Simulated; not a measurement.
# Relaxation around Hf on the Al site in Al₂O₃

Hf on the Al site in Al₂O₃, a crystal with space group R3̄c: neutral, in a supercell of 80 atoms whose total spin moment was set to 1 μB. The atoms were relaxed with PBEsol.

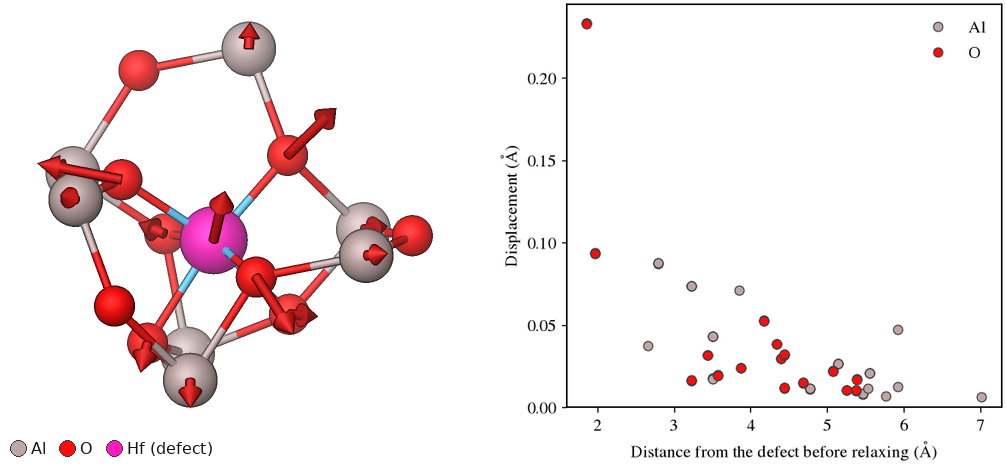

Left: the surroundings of the defect before relaxing, with arrows 6 times as long as the displacements. Right: how far each other atom moves.

The nearest neighbours of the Hf atom are six O. Their distance from it grows from 1.92 to 2.09 Å on average. Hf itself leaves the site's centre by 0.19 Å. The largest displacement of another atom is 0.23 Å; beyond 4.8 Å, half the shortest distance between a defect and its periodic image, no atom moves by more than 0.05 Å.

The run (relaxation of atoms, PBEsol, spin-polarised, HfAl31O48, 80 atoms, k-mesh 1×1×1, cutoff 420 eV) took 1.9 min on 4 threads of Arm Neoverse V2, shared host.
